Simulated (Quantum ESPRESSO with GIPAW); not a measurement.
# Parts of the ¹⁷O shielding in CaSO₄·₂H₂O

CaSO₄·₂H₂O, monoclinic, space group C2/c (No. 15). The magnetic shielding tensors come from a GIPAW calculation (PBEsol, Quantum ESPRESSO), after atoms and cell had been relaxed with PBEsol-D3(BJ). The method adds up four parts: the currents of the core electrons, of the valence electrons as smooth waves, and two corrections for what these waves miss close to the nucleus, one diamagnetic and one paramagnetic.

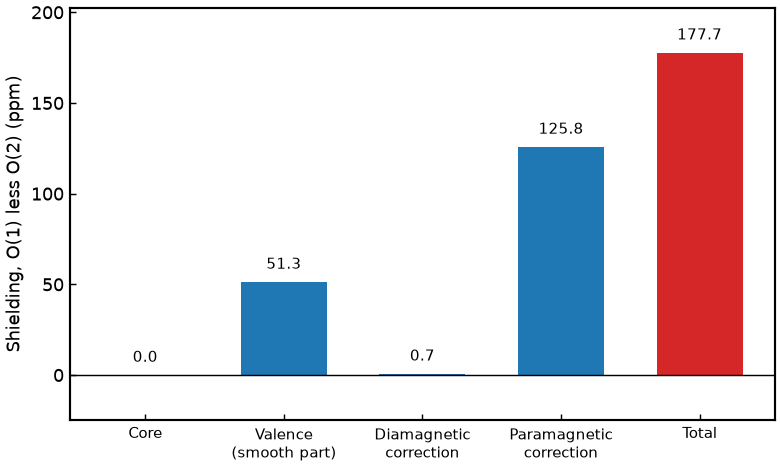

```
site                          neighbours   core  valence  diamagnetic corr. paramagnetic corr. shielding (ppm)
O(2)  one S and two Ca at 1.49 to 2.50 Å  270.5     15.2               17.6              −245.0             58.4
O(3)  one S and one Ca at 1.50 to 2.54 Å  270.5     16.2               17.5              −241.9             62.2
O(1)      the oxygen of a water molecule  270.5     66.5               18.3              −119.2            236.1
```

O(1) is shielded by 177.7 ppm more than O(2). Most of this, 125.8 ppm, comes from the paramagnetic correction. The core part is that of the free atom and so the same on both. Paramagnetic currents need empty states that the field can mix in, so they answer to bonding far more than diamagnetic ones do.

Wall times in the study that this comes from, which may hold more runs than are used here (PBEsol, CaH4SO6, 24 atoms, k-mesh 3×3×3, cutoff 55 Ry), all on 4 MPI ranks of Arm Neoverse V1, shared host:

| program | run | wall time |
| --- | --- | --- |
| Quantum ESPRESSO's pw.x | SCF | 7.8 min |
| Quantum ESPRESSO's gipaw.x | NMR shieldings | 43 min |

Each time is that of one step. Some steps read the files of earlier runs, which need not all be listed here.

[This study's Quantum ESPRESSO runs used a patched development version (8.0dev).]
